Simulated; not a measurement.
# Bands by layer and vacuum level of monolayer GeS, strain +5 %

Aim: the bands that angle-resolved photoemission would see on monolayer GeS, strain +5 %, and the vacuum level.

Method: DFT, PBEsol, plane-wave PAW, scalar-relativistic; PAW set soft_1.

**1. Set-up**

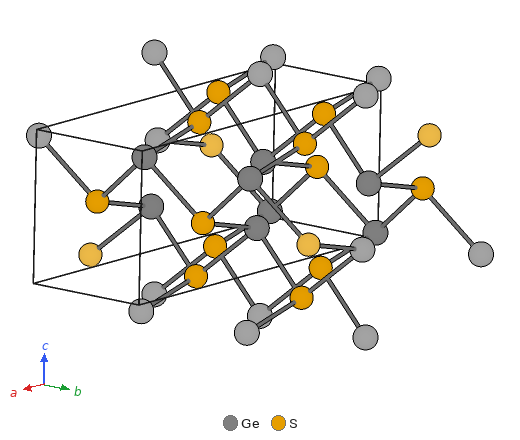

The cell as given, from a free direction (germanium grey, sulfur orange). 1×2×1 cells are drawn. Some periodic images of atoms are drawn too.

**2. The crystal that the slab is cut from**

The crystal itself, as given and without relaxation, is the reference for what the surface changes.

input.yaml reads:

```yaml
crystal:
  lattice:
    - [10.481, 0.0, 0.0]
    - [0.0, 3.646, 0.0]
    - [0.0, 0.0, 4.299]
  atoms:
    - { symbol: Ge, position: [0.8779, 0.75, 0.8723] }
    - { symbol: Ge, position: [0.6221, 0.25, 0.3723] }
    - { symbol: Ge, position: [0.3779, 0.75, 0.6277] }
    - { symbol: Ge, position: [0.1221, 0.25, 0.1277] }
    - { symbol: S, position: [0.1505, 0.75, 0.4977] }
    - { symbol: S, position: [0.3495, 0.25, 0.9977] }
    - { symbol: S, position: [0.6505, 0.75, 0.0023] }
    - { symbol: S, position: [0.8495, 0.25, 0.5023] }
kpoints:
  mp_grid: { grid: [4, 8, 6] }
scf:
  occupations: { method: fermi_dirac, width: 0.02 }
  n_extra_bands: 12
hamiltonian:
  xc: pbesol
  pseudopotentials: { kind: paw, paw: { folder: soft_1 }, xc_functional: pbe }
output:
  forces: true
  stress: true
  dos:
    projected: true
    de: 0.05
    e_range: [-30, 12]
    nscf_kmesh: { grid: [4, 12, 10] }
```

Run with:

```sh
> dft run input.yaml --threads 4 --pin off --max-ram 11264MiB --backend cpu --events-out ev --progress --plain --runs-dir out
```

Numbers of over 12 decimals in the logs are rounded to 6 here.

The log of the run:

```text
scf.n_extra_bands = 12 over 40 filled bands (N_el = 80.0): the run solves 52 bands
Engine: dft, x86_64-unknown-linux-gnu
Pseudopotentials: kind: paw
Pseudopotential: Ge, paw, valence charge 14, recommended cutoff 420 eV (normal), soft_1/Ge.paw
Pseudopotential: S, paw, valence charge 6, recommended cutoff 420 eV (normal), soft_1/S.paw
Functional definition: PBEsol
  exchange = pbesol_x
  correlation = pbesol_c
Crystal: 8 atoms, lattice volume = 164.281 Å³
Basis set: ecut = 420 eV, 3225 PW (Γ), exchange–correlation on 144×50×60 points (8 copies of the dense FFT grid, shifted against one another)
Bands: 52, of which v1, the nominal top of the filled ones, is band 40 counted from 1 (39 counted from 0)
Symmetry: 8 space group operations
Space group: Pnma (ITA 62), of the structure as read, at distance tolerance 5.5e-5 Å
k-points: 60 of 192
Non-local potential: Ge, projectors of the file, l = 0: 2, l = 1: 2, l = 2: 3, l = 3: 1
Non-local potential: S, projectors of the file, l = 0: 2, l = 1: 2, l = 2: 1
PAW form: soft (Blöchl's): semilocal exchange-correlation on the pseudo side does not see the compensation charge
PAW frozen core: Ge, regenerated for the run's functional, and the local potential with it (the file was generated under x = pbe(κ = 0.804, μ = 0.219515), c = pbe(β = 0.066725))
PAW frozen core: S, regenerated for the run's functional, and the local potential with it (the file was generated under x = pbe(κ = 0.804, μ = 0.219515), c = pbe(β = 0.066725))
PAW one-centre angular grid: Ge, 590 points (default); XC on 64 Gauss nodes
PAW one-centre angular grid: S, 110 points (default); XC on 64 Gauss nodes
Initial density: superposition of atomic densities (chi_scale 0.1, normalization cell, long waves kept (reshape's long-wave potential 0.02 eV rms))
Initial wavefunctions: pseudopotential atomic-orbital guess
Functional: x = pbesol(κ = 0.804, μ = 0.123457), c = pbesol(β = 0.046)
SCF iter   1: F=—  HF=-20556.305798 eV  |F-HF|=—  |Δ(HF+E_count)|=         —  Δρ=2.88e-2  dr2=1.13e0  ethr=3.10e-3  ⟨swp⟩=6.2  Hψ=12652  notcnv=0  defer=7
preconditioner: auto → Resta (q_TF=auto, 2.420 Å⁻¹)  ε∞=2.8  [insulator: Δε(μ)=1.089 eV  Ē_g=19.196 eV  σ=0.020 eV  W_gap=1.00  n_scr=44 (ndim 8)  ℏωp=25.9 eV  f_vac=0.000  D(μ)=0.00/eV (n_scr^D=0)  ε∞_Penn≈2.8]
SCF iter   2: F=—  HF=-20556.060306 eV  |F-HF|=—  |Δ(HF+E_count)|=   2.45e-1  Δρ=1.48e-2  dr2=2.74e-1  ethr=1.42e-3  ⟨swp⟩=2.1  Hψ=4006  notcnv=0  defer=326
SCF iter   3: F=—  HF=-20556.006093 eV  |F-HF|=—  |Δ(HF+E_count)|=   5.42e-2  Δρ=2.36e-3  dr2=7.89e-3  ethr=3.42e-4  ⟨swp⟩=3.2  Hψ=5629  notcnv=0  defer=326
SCF iter   4: F=—  HF=-20556.003793 eV  |F-HF|=—  |Δ(HF+E_count)|=   2.30e-3  Δρ=9.31e-4  dr2=1.28e-3  ethr=9.87e-6  ⟨swp⟩=2.0  Hψ=5588  notcnv=0  defer=326
SCF iter   5: F=—  HF=-20556.003688 eV  |F-HF|=—  |Δ(HF+E_count)|=   1.05e-4  Δρ=2.52e-4  dr2=1.09e-4  ethr=1.60e-6  ⟨swp⟩=2.0  Hψ=5194  notcnv=0  defer=326
SCF iter   6: F=—  HF=-20556.003726 eV  |F-HF|=—  |Δ(HF+E_count)|=   3.81e-5  Δρ=6.56e-5  dr2=5.54e-6  ethr=1.37e-7  ⟨swp⟩=3.0  Hψ=5194  notcnv=0  defer=326
SCF iter   7: F=—  HF=-20556.003798 eV  |F-HF|=—  |Δ(HF+E_count)|=   7.23e-5  Δρ=1.06e-5  dr2=1.75e-7  ethr=6.92e-9  ⟨swp⟩=2.0  Hψ=4116  notcnv=0  defer=326
SCF iter   8: F=-20556.003798 eV  HF=-20556.003798 eV  |F-HF|=3.61e-9  |Δ(HF+E_count)|=   1.29e-7  Δρ=2.08e-6  dr2=8.37e-9  ethr=1.25e-10  ⟨swp⟩=11.9  Hψ=14905  notcnv=0
SCF 1 converged in 8 iterations: F = -20556.003798 eV  dr2 = 8.37e-9
  greatest PAW one-centre occupation: 0.998 electrons in one spin orbital (limit 2), on the Ge atom at site 2 (counted from 0), in its partial waves of l = 2
NSCF: frozen V_eff on 126 k-points
SCF converged after 8 iterations
Free energy (F): -20556.003798 eV
Harris-Foulkes:  -20556.003798 eV  (|F-HF|=3.61e-9)
Internal energy: -20556.003798 eV  (E = F + TS)
E sigma→0 (E₀):  -20556.003798 eV
Fermi energy:    7.978870 eV
--- Per-component energies (eV) ---
  E_band       = -609.350538
  E_kinetic    = 785.185656
  E_local      = -9403.090311  (includes V_loc(G=0)·N_el)
  E_nonlocal   = 998.060759
  E_hartree    = 4382.118745
  E_xc         = -637.007433
  E_vxc        = -590.594204  (∫ρ·V_xc dr)
  E_paw        = -10235.114295  (= ΣΔE_a)
  E_vpaw       = -1163.149086  (= ΣTr[D̂ρ^β])
  E_aug_tail   = 0.000068  (compensation charges beyond the density's cutoff)
  E_ewald      = -6450.076537
  E_core_change = 3.919549  (= ΣΔE_core)
  E_smearing   = -0.000000  (= −TS)
  E_closure    = -0.000000  (closes the sum)
  Σ components = -20556.003798   (vs F -20556.003798, Δ=0.00e0)
--- Forces (eV/Å), atoms counted from 1 ---
  atom   1  Ge     0.04263162     0.00000000     0.07058997
  atom   2  Ge    -0.04263162     0.00000000     0.07058997
  atom   3  Ge     0.04263162    -0.00000000    -0.07058997
  atom   4  Ge    -0.04263162    -0.00000000    -0.07058997
  atom   5  S     -0.01809704     0.00000000     0.07663743
  atom   6  S      0.01809704     0.00000000     0.07663743
  atom   7  S     -0.01809704    -0.00000000    -0.07663743
  atom   8  S      0.01809704    -0.00000000    -0.07663743
  max |Σ_I F_I| component: 3.47e-18 eV/Å
--- Stress (GPa, compression-positive) ---
       -1.145622       0.000000      -0.000000
        0.000000      -0.830788      -0.000000
       -0.000000      -0.000000      -0.930421
  P = ⅓ Tr σ = -0.9689 GPa (-9.689 kbar)
--- Band table (eV; the first three rows and the last of 60) ---
  k-point 0: bands = [... 36 lower, 5.7906, 6.5906, 6.6005, 7.4484, 8.5015, 9.9292, 10.1248, 10.4282, ... 8 higher]
  k-point 1: bands = [... 36 lower, 5.8621, 6.1259, 7.0318, 7.3400, 8.6365, 9.7582, 10.1585, 10.2517, ... 8 higher]
  k-point 2: bands = [... 36 lower, 5.8363, 6.9881, 7.0383, 7.4163, 8.9460, 9.2807, 9.5014, 9.9647, ... 8 higher]
  k-point 59: bands = [... 36 lower, 6.0069, 6.0069, 6.0069, 6.0069, 10.2116, 10.2116, 10.2116, 10.2116, ... 8 higher]
```

Run time: 10 s. Hardware: 4 threads of Intel Xeon 6975P-C (Granite Rapids), shared host; peak memory 0.8 GiB; 38 s of CPU time.

Reading the cycles: dr2 is the Hartree energy of the density residual (eV), the measure of convergence; HF is the Harris–Foulkes estimate of the energy, which meets the free energy F at convergence.

Numbers from this step:

```
free energy                                    : -20556.0038 eV
Fermi energy                                   : 7.979 eV
symmetry operations                            : 8
pressure                                       : -0.9689 GPa
gap on the k-mesh                              : 1.053 eV
zero of energy                                 : valence-band maximum
share of occupied states in no projected shell : 0.0041 of the occupied states in the window
```

Simulated valence spectra by photon energy, shown to 13 eV, since a deeper line would dwarf them at some energies; the 100 % can be that line's tail at the edge; this run's widths, added to any smearing of the DOS itself: Gaussian 0.35 eV, Lorentzian 0.1 eV plus 0.03 an eV of depth. Intensity against binding energy, zero at the valence-band maximum; values in % of the maximum within 13 eV:

| binding energy (eV) | 21.2 eV | 40.8 eV | 150 eV | 1486.7 eV | 5950 eV |
| --- | --- | --- | --- | --- | --- |
| 0 | 14.1 | 13.3 | 17.2 | 10.2 | 9.65 |
| 2 | 86.1 | 69.3 | 86.2 | 41.7 | 26.7 |
| 4 | 80.2 | 63.4 | 76.2 | 39.6 | 23.7 |
| 6 | 9.13 | 15.4 | 17.8 | 16.3 | 18.8 |
| 8 | 24.8 | 48.7 | 52.4 | 59.0 | 81.5 |
| 10 | 1.04 | 3.82 | 7.60 | 4.75 | 4.44 |
| 12 | - | 26.9 | 26.5 | 27.5 | 26.4 |

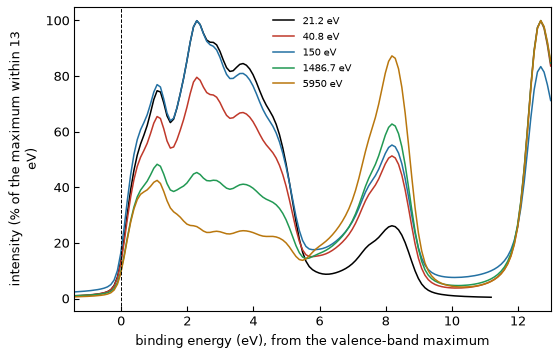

Intensity, plotted against binding energy.

Maxima picked by a test of local sharpness, so broad peaks and shoulders can be missing; peaks within 0.45 eV of a curve's cut are left out. Valence peaks, by row:

| photon energy (eV) | binding energy (eV) | height (% of the maximum within 13 eV) | main shell | its share (%) |
| --- | --- | --- | --- | --- |
| 21.2 | 8.214 | 26.19 | S 3p | 87.77 |
| 21.2 | 3.664 | 84.56 | S 3p | 76.79 |
| 21.2 | 2.314 | 100 | S 3p | 83.68 |
| 21.2 | 1.114 | 75.13 | S 3p | 77.58 |
| 40.8 | 24.36 | 570.2 | Ge 3d | 99.87 |
| 40.8 | 12.66 | 100 | S 3s | 89.31 |
| 40.8 | 8.214 | 51.31 | Ge 4s | 45.54 |
| 40.8 | 3.664 | 66.95 | S 3p | 75.18 |
| 40.8 | 2.314 | 79.63 | S 3p | 81.46 |
| 40.8 | 1.114 | 65.71 | S 3p | 68.76 |
| 150 | 24.36 | 4959 | Ge 3d | 99.98 |
| 150 | 12.66 | 83.48 | S 3s | 81.46 |
| 150 | 8.214 | 55.25 | S 3p | 43.92 |
| 150 | 3.664 | 81.06 | S 3p | 84.53 |
| 150 | 2.314 | 100 | S 3p | 88.31 |
| 150 | 1.114 | 77.22 | S 3p | 79.65 |
| 1487 | 24.36 | 1322 | Ge 3d | 99.96 |
| 1487 | 12.66 | 100 | S 3s | 84.76 |
| 1487 | 8.214 | 62.84 | Ge 4s | 71.63 |
| 1487 | 3.714 | 41.13 | S 3p | 49.16 |
| 1487 | 2.264 | 45.37 | S 3p | 57.57 |
| 1487 | 1.114 | 48.42 | S 3p | 37.62 |
| 5950 | 24.36 | 202.9 | Ge 3d | 99.77 |
| 5950 | 12.71 | 100 | S 3s | 84.3 |
| 5950 | 8.214 | 87.42 | Ge 4s | 87.32 |
| 5950 | 3.714 | 24.4 | Ge 4p | 37.66 |
| 5950 | 2.864 | 24.2 | Ge 4p | 34.02 |
| 5950 | 1.064 | 42.52 | Ge 4s | 64.87 |

Recipe: projected DOS times atomic cross section and asymmetry factor (unpolarised light, 60° from the beam), occupied states only, Fermi edge at 20 K, a Lorentzian width of 0.1 eV growing by 0.03 eV per eV of binding energy, and a resolution of 0.35 eV. Curves are cut 10 eV under the photon energy, above any shell that the free atom's threshold puts out of reach, or at the lower edge of the window: 11.2 eV at 21.2 eV, 25.9 eV at 40.8 eV, 25.9 eV at 150 eV, 25.9 eV at 1486.7 eV and 25.9 eV at 5950 eV. Matrix elements of the solid and inelastic losses aren't modelled, nor non-dipole terms, which matter above 3 keV.

How the area divides among the shells (%):

| shell | 21.2 eV | 40.8 eV | 150 eV | 1486.7 eV | 5950 eV |
| --- | --- | --- | --- | --- | --- |
| Ge 4s | 0.1 | 5.2 | 0.8 | 5.9 | 30.5 |
| Ge 4p | 20.7 | 4.5 | 0.4 | 3.1 | 6.6 |
| Ge 3d | 0.0 | 57.4 | 92.0 | 78.8 | 36.5 |
| S 3s | 0.0 | 13.2 | 1.9 | 7.4 | 22.5 |
| S 3p | 79.2 | 19.7 | 4.9 | 4.7 | 3.9 |

**3. Relaxing the atoms**

System of this step: GeS. The cell holds 4 atoms: 2 Ge and 2 S. Cell: a = 3.828 Å, b = 4.514 Å, c = 17.681 Å, α = 90.0°, β = 90.0°, γ = 90.0°. It derives from GeS. How the cell was made: sheets cut from a layered crystal; 1 sheet; biaxial strain (%): 5. Regions: L1, 2 atoms (1 S and 1 Ge); L2, 2 atoms (1 Ge and 1 S). Vacuum lies along c.

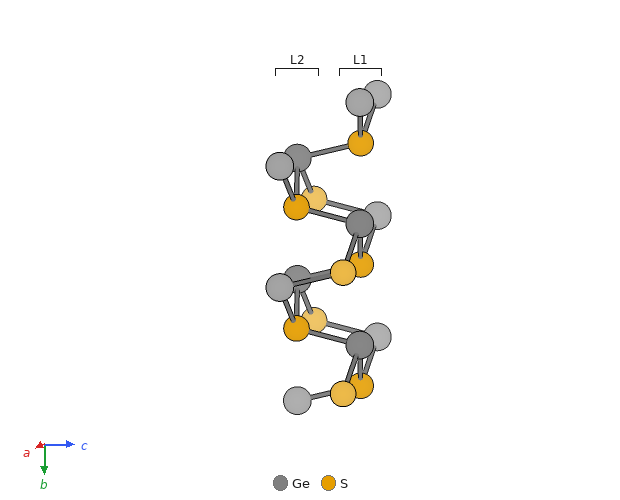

The cell of this step (germanium grey, sulfur orange). 1×2×1 cells are drawn. Some periodic images of atoms are drawn too.

Levels and vacuum steps follow bond lengths, so the atoms are relaxed first. A dispersion term is on.

input.yaml reads:

```yaml
crystal:
  lattice:
    - [3.8283, 0.0, 0.0]
    - [0.0, 4.51395, 0.0]
    - [0.0, 0.0, 17.6810398]
  atoms:
    - { symbol: Ge, position: [0.75, 0.6277, 0.575816802] }
    - { symbol: S, position: [0.25, 0.9977, 0.558981797] }
    - { symbol: S, position: [0.75, 0.4977, 0.441018203] }
    - { symbol: Ge, position: [0.25, 0.1277, 0.424183198] }
kpoints:
  mp_grid: { grid: [6, 6, 1] }
scf:
  occupations: { method: fermi_dirac, width: 0.02 }
  n_extra_bands: 8
hamiltonian:
  xc: pbesol
  pseudopotentials: { kind: paw, paw: { folder: soft_1 }, xc_functional: pbe }
  dispersion: d3bj
output:
  forces: true
  write_potential: true
  volumetric_format: []
relax:
  f_tol: 0.03
  max_steps: 45
```

The log of the run:

```text
[...]
Crystal: 4 atoms, lattice volume = 305.542 Å³
Basis set: ecut = 420 eV, 5989 PW (Γ), exchange–correlation on 54×64×240 points (8 copies of the dense FFT grid, shifted against one another)
Bands: 28, of which v1, the nominal top of the filled ones, is band 20 counted from 1 (19 counted from 0)
Symmetry: 4 space group operations
[...]
k-points: 16 of 36 (time reversal used)
[...]
SCF iter   1: F=—  HF=-10278.560986 eV  |F-HF|=—  |Δ(HF+E_count)|=         —  Δρ=1.92e-2  dr2=2.09e0  ethr=3.10e-3  ⟨swp⟩=8.9  Hψ=2605  notcnv=0
[...]
SCF iter   7: F=-10278.022731 eV  HF=-10278.022730 eV  |F-HF|=4.52e-7  |Δ(HF+E_count)|=   2.32e-7  Δρ=1.68e-5  dr2=1.49e-6  ethr=5.63e-8  ⟨swp⟩=11.9  Hψ=3858  notcnv=0
SCF 1 converged in 7 iterations: F = -10278.022731 eV  dr2 = 1.49e-6
[...]
relax step   1: F+E_penalty+E_count = -10278.02273068 eV  Δ(F+E_penalty+E_count) = +0.000e0 eV  max|allowed force component| = 7.375e-1 eV/Å  Δτ_max = 0.0000 Å  (7 SCF iters, dr2 threshold 2.25e-5 eV, accepted)
[...]
iter 1 solved again at ethr=1.93e-4 eV; its pass at ethr=3.10e-3 eV (dr2=7.71e-2 eV) is discarded
[...]
SCF iter   5: F=-10278.120060 eV  HF=-10278.120059 eV  |F-HF|=1.02e-6  |Δ(HF+E_count)|=   1.08e-5  Δρ=4.33e-5  dr2=6.14e-6  ethr=8.50e-8  ⟨swp⟩=12.3  Hψ=3965  notcnv=0
SCF 2 converged in 5 iterations: F = -10278.120060 eV  dr2 = 6.14e-6
[...]
relax step   2: F+E_penalty+E_count = -10278.12005960 eV  Δ(F+E_penalty+E_count) = -9.733e-2 eV  max|allowed force component| = 1.176e-1 eV/Å  Δτ_max = 0.1349 Å  (5 SCF iters, dr2 threshold 3.40e-5 eV, accepted)
SCF iter   1: F=—  HF=-10278.125149 eV  |F-HF|=—  |Δ(HF+E_count)|=         —  Δρ=9.48e-4  dr2=2.03e-3  ethr=7.07e-5  ⟨swp⟩=3.5  Hψ=1033  notcnv=0  defer=52
[...]
SCF iter   5: F=-10278.124623 eV  HF=-10278.124623 eV  |F-HF|=1.19e-8  |Δ(HF+E_count)|=   1.82e-7  Δρ=6.72e-6  dr2=9.63e-8  ethr=2.50e-10  ⟨swp⟩=9.0  Hψ=3208  notcnv=0
SCF 3 converged in 5 iterations: F = -10278.124623 eV  dr2 = 9.63e-8
relax step   3: F+E_penalty+E_count = -10278.12462255 eV  Δ(F+E_penalty+E_count) = -4.563e-3 eV  max|allowed force component| = 5.581e-2 eV/Å  Δτ_max = 0.0215 Å  (5 SCF iters, accepted)
SCF iter   1: F=—  HF=-10278.125391 eV  |F-HF|=—  |Δ(HF+E_count)|=         —  Δρ=4.46e-4  dr2=4.45e-4  ethr=1.30e-5  ⟨swp⟩=3.0  Hψ=1016  notcnv=0  defer=52
[...]
SCF iter   5: F=-10278.125263 eV  HF=-10278.125263 eV  |F-HF|=3.39e-9  |Δ(HF+E_count)|=   1.49e-8  Δρ=3.03e-6  dr2=2.32e-8  ethr=2.50e-10  ⟨swp⟩=10.7  Hψ=2929  notcnv=0
SCF 4 converged in 5 iterations: F = -10278.125263 eV  dr2 = 2.32e-8
relax step   4: F+E_penalty+E_count = -10278.12526313 eV  Δ(F+E_penalty+E_count) = -6.406e-4 eV  max|allowed force component| = 6.423e-3 eV/Å  Δτ_max = 0.0128 Å  (5 SCF iters, accepted)
NSCF: frozen V_eff on 16 k-points
the band table was solved once a step of the walk had ended and its energy, with any forces and stress, was formed, with the checks that follow a solve (3134 applications of the Hamiltonian). They found nothing against the state; the energy, forces and stress were not computed again (output.eigenvalues in the input reference)
SCF converged after 5 iterations
Free energy (F): -10278.125263 eV
[...]
Internal energy: -10278.125263 eV  (E = F + TS)
E sigma→0 (E₀):  -10278.125263 eV
Fermi energy:    -1.040118 eV
[...]
--- Forces (eV/Å), atoms counted from 1 ---
  atom   1  Ge    -0.00000000     0.00641914    -0.00211896
  atom   2  S      0.00000000    -0.00642638    -0.00306962
  atom   3  S      0.00000000    -0.00642638     0.00306962
  atom   4  Ge    -0.00000000     0.00641914     0.00211896
  max |Σ_I F_I| component: 1.45e-5 eV/Å
--- Band table (eV; the first three rows and the last of 16) ---
  k-point 0: bands = [... 16 lower, -5.0080, -3.5346, -3.0606, -1.9251, 0.3372, 0.5301, 1.1246, 2.0556, ... 4 higher]
  k-point 1: bands = [... 16 lower, -4.7564, -3.5773, -2.6854, -2.2461, 0.5092, 0.6076, 0.7744, 1.7849, ... 4 higher]
  k-point 2: bands = [... 16 lower, -4.1006, -3.7612, -2.8091, -2.1498, -0.1413, 0.6029, 1.3504, 1.4847, ... 4 higher]
  k-point 15: bands = [... 16 lower, -5.2987, -5.2987, -2.8495, -2.8495, 1.7753, 1.7753, 2.5619, 2.5619, ... 4 higher]
--- Relaxed structure (4 steps of the walk, 4 accepted, 0 SCFs on fresh bases) ---
  F+E_penalty+E_count = -10278.12526313 eV   max|allowed force component| = 6.423e-3 eV/Å
  atoms:
    - { symbol: Ge, position: [0.750000, 0.634732, 0.569803] }
    - { symbol: S, position: [0.250000, 0.990668, 0.559283] }
    - { symbol: S, position: [0.750000, 0.490668, 0.440717] }
    - { symbol: Ge, position: [0.250000, 0.134732, 0.430197] }
```

The job ended after 5.4 s (4 threads; peak memory 0.59 GiB).

Step by step:

| step | energy less that of the first step (eV) | largest force component (eV/Å) |
| --- | --- | --- |
| 1 | 0.0000 | 0.7375 |
| 2 | -0.0973 | 0.1176 |
| 3 | -0.1019 | 0.0558 |
| 4 | -0.1025 | 0.0064 |

Forces are held to the 4 operations that the run works with; a distortion that breaks them can't arise in this run.

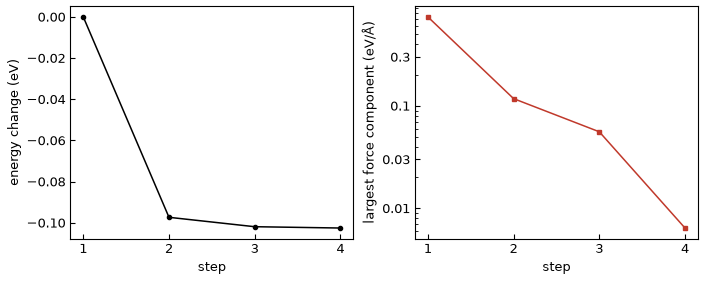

Energy and largest force along the relaxation.

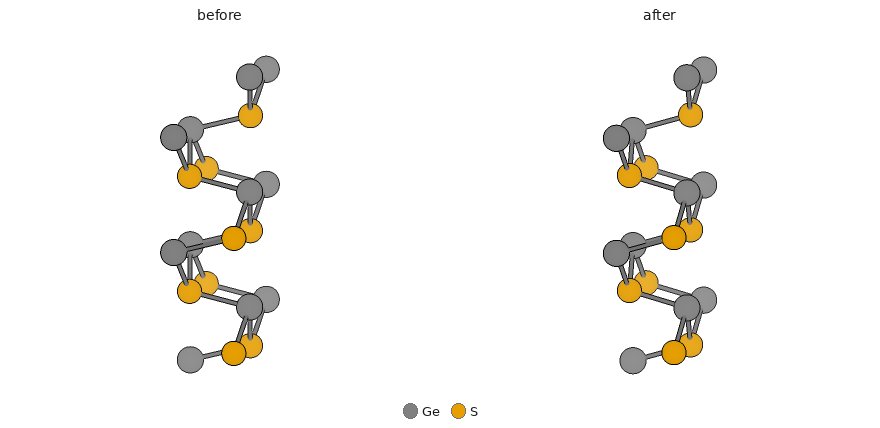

Before and after, at one scale.

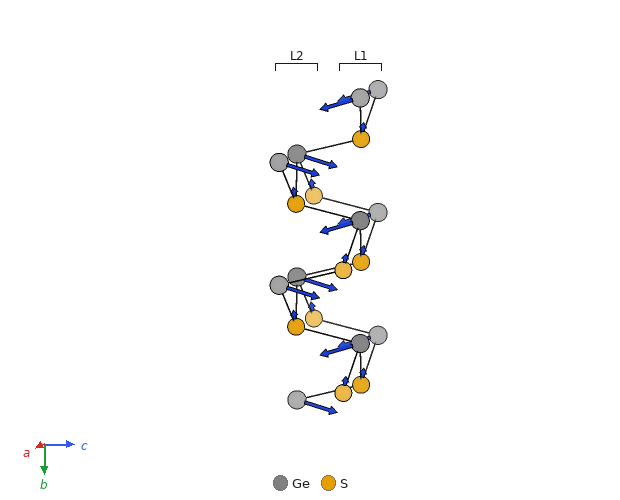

Displacements in the relaxation, exaggerated; the longest in the cell stands for 0.11 Å. 1×2×1 cells are drawn. Some periodic images of atoms are drawn too.

The atoms that moved most (Å):

| atom | dx | dy | dz | length |
| --- | --- | --- | --- | --- |
| Ge1 | 0.000 | 0.032 | -0.106 | 0.111 |
| Ge4 | 0.000 | 0.032 | 0.106 | 0.111 |
| S3 | 0.000 | -0.032 | -0.005 | 0.032 |
| S2 | 0.000 | -0.032 | 0.005 | 0.032 |

Final coordinates:

```xyz
4
Lattice="3.8283 0.0000 0.0000 0.0000 4.5140 0.0000 0.0000 0.0000 17.6810" Properties=species:S:1:pos:R:3
Ge    2.8712    2.8651   10.0747
S     0.9571    4.4718    9.8887
S     2.8712    2.2149    7.7923
Ge    0.9571    0.6082    7.6063
```

This step gave:

| Quantity | Value |
| --- | --- |
| free energy | -10278.1253 eV |
| Fermi energy | -1.040 eV |
| symmetry operations | 4 |
| gap on the k-mesh | 1.784 eV |
| ionisation potential, upper face | 5.262 eV |
| upper vacuum level less the lowest empty level (Kohn–Sham affinity) | 3.479 eV |
| ionisation potential, lower face | 5.262 eV |

The relaxation ends 26 meV an atom lower, with a largest force component of 0.0064 eV/Å.

(Part 1 of 3 ends here.)

[Logs are printed without paths, hosts, clocks, repeated set-up lines and the standing remarks that a program may print on its own settings, such as how far it seeks lower states.]

[Hosts, paths, dates, database ids (printed as entryN), source tags and the programs' standing remarks are cut or masked in the printed files.]

[Maps of the electrostatic potential energy from the program leave out the sawtooth potential of an applied field or a dipole correction, so their vacuum need not be flat; work functions include it.]
